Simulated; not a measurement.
# Single-point calculation, with input and output: Al

Al (4 atoms in the cell), computed with DFT r2SCAN, scalar-relativistic, plane waves, PAW, no spin polarisation.

The structure derives from a Materials Project entry. It belongs to a series of runs on one base structure; here: the relaxed cell repeated 2 times. Figures and captions count atoms from 1; the log counts them from 0 in places.

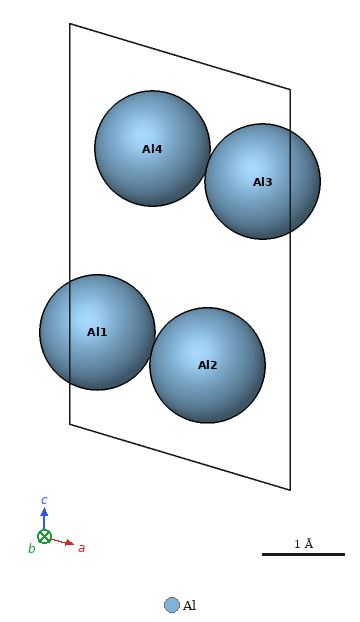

*The structure (spheres-only view of the cell of the calculation, along the b axis; atoms are numbered from 1 in the order of the input).*

## Input
```yaml
crystal:
  lattice:
    - [-2.8080863913, 0.0, 0.0]
    - [0.0, 4.8637483018, 0.0]
    - [1.4040431956, -2.4318741509, -4.6890806209]
  atoms:
    - { symbol: Al, position: [0.125, 0.7916666667, 0.25] }
    - { symbol: Al, position: [0.625, 0.2916666667, 0.25] }
    - { symbol: Al, position: [0.875, 0.2083333333, 0.75] }
    - { symbol: Al, position: [0.375, 0.7083333333, 0.75] }
basis:
  ecutwfc: 500
kpoints:
  mp_grid: { grid: [22, 22, 22] }
hamiltonian:
  xc: r2scan
scf:
  occupations: { method: gaussian, width: 0.15 }
output:
  forces: true
  stress: true
  eigenvalues: true
  write_density: true
  write_potential: true
  elf: true
  volumetric_format: npy
```

Run on 2 threads of Intel Xeon @ 2.50GHz (Skylake/Cascade Lake), 189 GiB of memory available, shared host.

Launch command:
```bash
dft run input.yaml --threads 2 --pin off --max-ram 5120MiB --backend cpu --events-out ev --progress --plain --runs-dir out
```

## Output
```
Engine: dft, x86_64-unknown-linux-gnu
Pseudopotentials: kind: paw
Pseudopotential: Al, paw, valence charge 3, recommended cutoff 500 eV (meta_gga), Al.paw
Functional definition: r2SCAN
  parameter k0 = 0.174
  parameter k1 = 0.065
  parameter a1 = 4.9479
  exchange = r2scan_x(k0 = k0, k1 = k1, a1 = a1)
  correlation = r2scan_c
Crystal: 4 atoms, lattice volume = 64.043 Å³
Basis set: ecut = 500 eV, 1581 PW (Γ), exchange–correlation on 96×144×160 points (64 copies of the dense FFT grid, shifted against one another)
Bands: 10, of which v1, the nominal top of the filled ones, is band 6 counted from 1 (5 counted from 0)
Symmetry: 16 space group operations
Space group: P63/mmc (ITA 194), of the structure as read, at distance tolerance 4.0e-5 Å
k-points: 1530 of 10648
Non-local potential: Al, projectors of the file, l = 0: 2, l = 1: 2, l = 2: 1
PAW form: soft (Blöchl's): semilocal exchange-correlation on the pseudo side does not see the compensation charge
PAW frozen core: Al, regenerated for the run's functional (the file was generated under x = pbe(κ = 0.804, μ = 0.2195149727645171), c = pbe(β = 0.06672455060314922))
PAW one-centre angular grid: Al, 302 points (default); XC on 160 Gauss nodes
Initial density: superposition of atomic densities (neutral atoms: chi_scale 0, normalization atom), corrected by the library's trained network
Initial wavefunctions: pseudopotential atomic-orbital guess
Functional: x = r2scan, c = r2scan; τ floored in thin density (d = 2e-4 eV/Å³)
SCF iter   1: F=—  HF=-2161.471790 eV  |F-HF|=—  |Δ(HF+E_count)|=         —  Δρ=3.77e-3  dr2=9.73e-3  dr2_τ=1.86e-2  ethr=1.77e-3  ⟨swp⟩=6.5  Hψ=124199  notcnv=0
preconditioner: auto → none  [metal: Δε(μ)=0.005 eV  Ē_g=7.529 eV  σ=0.150 eV  W_gap=0.02  n_scr=6 (ndim 8)  ℏωp=16.1 eV  f_vac=0.000  D(μ)=1.52/eV (n_scr^D=6)  sad-step TF]
SCF iter   2: F=—  HF=-2161.497698 eV  |F-HF|=—  |Δ(HF+E_count)|=   2.59e-2  Δρ=3.12e-3  dr2=6.68e-3  dr2_τ=1.62e-5  ethr=8.11e-5  ⟨swp⟩=2.0  Hψ=36866  notcnv=0  defer=11
SCF iter   3: F=—  HF=-2161.496224 eV  |F-HF|=—  |Δ(HF+E_count)|=   1.47e-3  Δρ=4.78e-4  dr2=1.47e-4  dr2_τ=3.62e-6  ethr=5.57e-5  ⟨swp⟩=1.0  Hψ=15007  notcnv=0  defer=11
SCF iter   4: F=—  HF=-2161.496222 eV  |F-HF|=—  |Δ(HF+E_count)|=   2.39e-6  Δρ=2.38e-4  dr2=3.24e-5  dr2_τ=3.58e-7  ethr=1.22e-6  ⟨swp⟩=1.0  Hψ=15007  notcnv=0  defer=11
SCF iter   5: F=—  HF=-2161.496236 eV  |F-HF|=—  |Δ(HF+E_count)|=   1.44e-5  Δρ=5.04e-5  dr2=1.80e-6  dr2_τ=2.76e-9  ethr=2.70e-7  ⟨swp⟩=1.2  Hψ=16047  notcnv=0  defer=11
SCF iter   6: F=-2161.496236 eV  HF=-2161.496236 eV  |F-HF|=3.69e-9  |Δ(HF+E_count)|=   2.06e-7  Δρ=1.16e-5  dr2=8.82e-8  dr2_τ=9.35e-11  ethr=8.33e-10  ⟨swp⟩=6.7  Hψ=89853  notcnv=0
SCF 1 converged in 6 iterations: F = -2161.496236 eV  dr2 = 8.82e-8
  greatest PAW one-centre occupation: 0.443 electrons in one spin orbital (limit 2), on the Al atom at site 3 (counted from 0), in its partial waves of l = 0
```

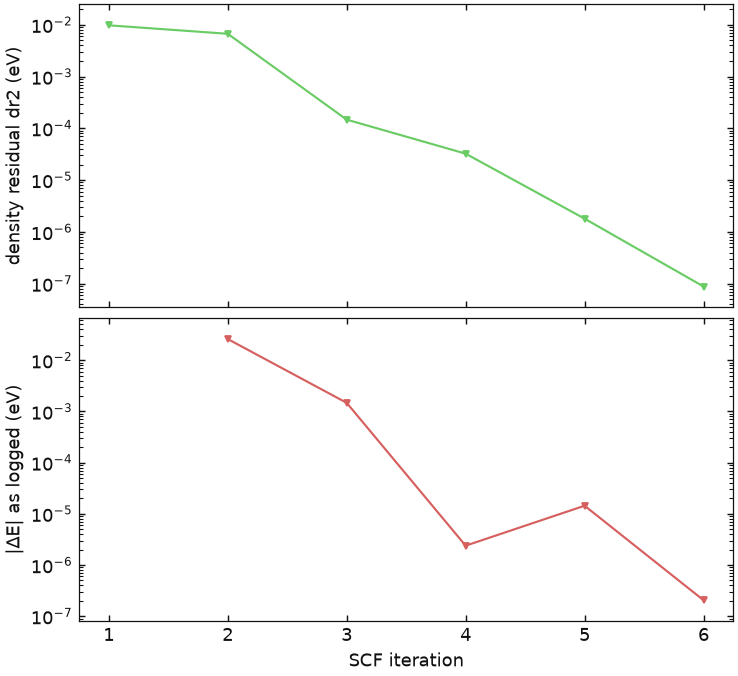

*Convergence of the self-consistent field: density residual dr2 and size of the energy change against the SCF iteration.*

The residual falls at every step.

```
SCF converged after 6 iterations
Free energy (F): -2161.496236 eV
Harris-Foulkes:  -2161.496236 eV  (|F-HF|=3.69e-9)
Internal energy: -2161.479149 eV  (E = F + TS)
E sigma→0 (E₀):  -2161.487692 eV
Entropy (-TS):   -0.017087 eV (-4.272 meV/atom)
Fermi energy:    8.296204 eV
--- Per-component energies (eV) ---
  E_band       = 41.955784
  E_kinetic    = 93.656290
  E_local      = 42.905852  (includes V_loc(G=0)·N_el)
  E_nonlocal   = 38.626519
  E_hartree    = 0.470705
  E_xc         = -147.497976
  E_vxc        = -125.507415  (∫ρ·V_xc dr)
  E_paw        = -1892.404370  (= ΣΔE_a)
  E_vpaw       = -13.609901  (= ΣTr[D̂ρ^β])
  E_aug_tail   = -0.000003  (compensation charges beyond the density's cutoff)
  E_vtau       = 4.943031  (kinetic-family band-sum trace: ∫τ·v_τ [+ j·A + Jᵃ·Aᵃ] dr)
  E_ewald      = -296.995734
  E_core_change = -0.240432  (= ΣΔE_core)
  E_smearing   = -0.017087  (= −TS)
  E_closure    = 0.000000  (closes the sum)
  Σ components = -2161.496236   (vs F -2161.496236, Δ=0.00e0)
--- Forces (eV/Å), atoms counted from 1 ---
  atom   1  Al    -0.00000000    -0.00012632    -0.00000000
  atom   2  Al    -0.00000000    -0.00012632    -0.00000000
  atom   3  Al     0.00000000     0.00012632     0.00000000
  atom   4  Al     0.00000000     0.00012632     0.00000000
  max |Σ_I F_I| component: 8.67e-18 eV/Å
--- Stress (GPa, compression-positive) ---
        0.479610       0.000000      -0.000000
        0.000000       0.438420      -0.000000
       -0.000000      -0.000000      -0.737473
  P = ⅓ Tr σ = 0.0602 GPa (0.602 kbar)
--- Band table (eV; the first three rows and the last of 1530) ---
  k-point 0: bands = ["-3.7716", "3.0257", "3.4246", "3.9761", "3.9761", "4.9574", "4.9574", "16.2587", "16.2587", "16.2727"]
  k-point 1: bands = ["-3.7569", "2.5843", "3.8908", "3.8919", "3.9098", "5.0512", "5.0694", "15.9201", "15.9953", "16.1406"]
  k-point 2: bands = ["-3.7126", "2.0164", "3.7180", "3.7451", "4.5381", "5.2981", "5.3228", "15.3547", "15.6261", "15.7571"]
  k-point 1529: bands = ["3.0284", "3.0550", "3.1729", "3.2009", "6.4182", "6.4265", "6.8590", "6.8660", "12.7494", "12.8356"]
```

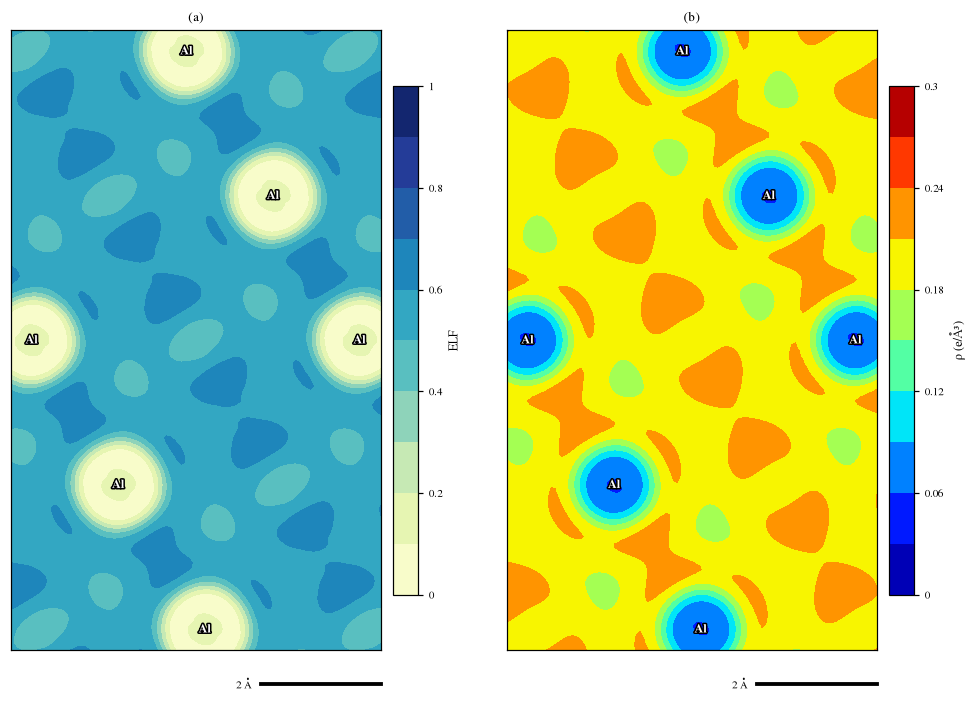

*(a) electron localisation function; (b) valence electron density on the (11̄0) plane of the calculation cell.*

Atoms in the plane: Al. Al–Al (2.81 Å): ρ at the midpoint is about 0.21 e/Å³; the ELF peaks at about 0.65 between the atoms. Away from the nuclei the density in this plane falls to 0.17 e/Å³ at its lowest. In a PAW calculation such maps are meaningful between the atoms, not at the nuclei.

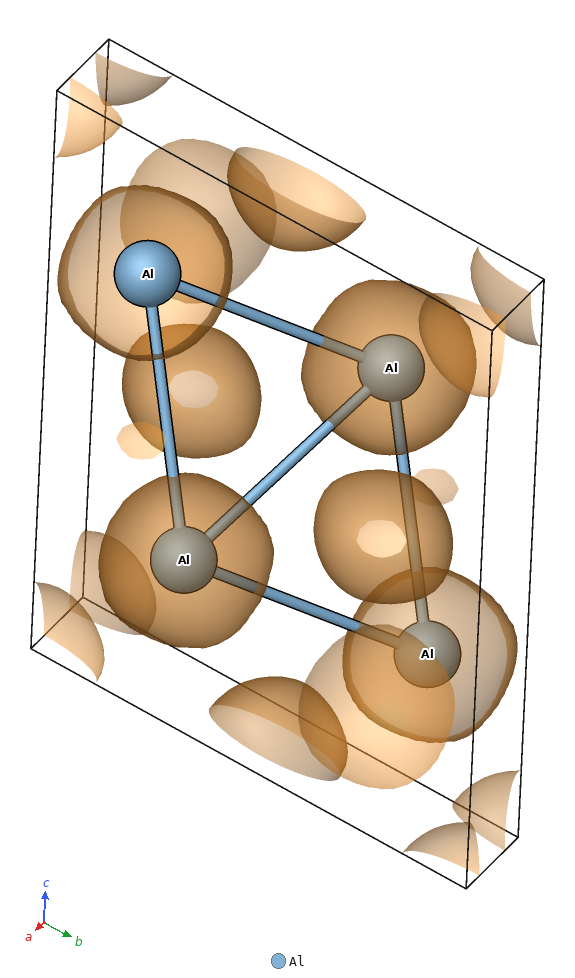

*Isosurface of the ELF at 0.45 (orange), seen slightly off an axis. Core shells and regions of very low density are left out. Sticks mark near contacts. The outline is the calculation cell.*

The ELF exceeds this value in one network that runs through the whole crystal, counted in one cell of 4 atoms. Along the contacts the grid gives the following. Al–Al (2.81 Å): the ELF peaks at about 0.65 between the atoms. Al–Al (2.85 Å): the ELF peaks at about 0.60 between the atoms.

## Summary

```csv
quantity,value
outcome,converged
space group (tolerance 0.01 Å),P6₃/mmc (194)
electrons treated,12
free energy,−2161.4962 eV
Fermi energy,8.296 eV
gap on the k-point mesh,none (metallic)
pressure,0.06 GPa
largest force (length of the vector),under 0.001 eV/Å
wall time,2 min (CPU time 4 min)
peak memory,1.5 GiB
```
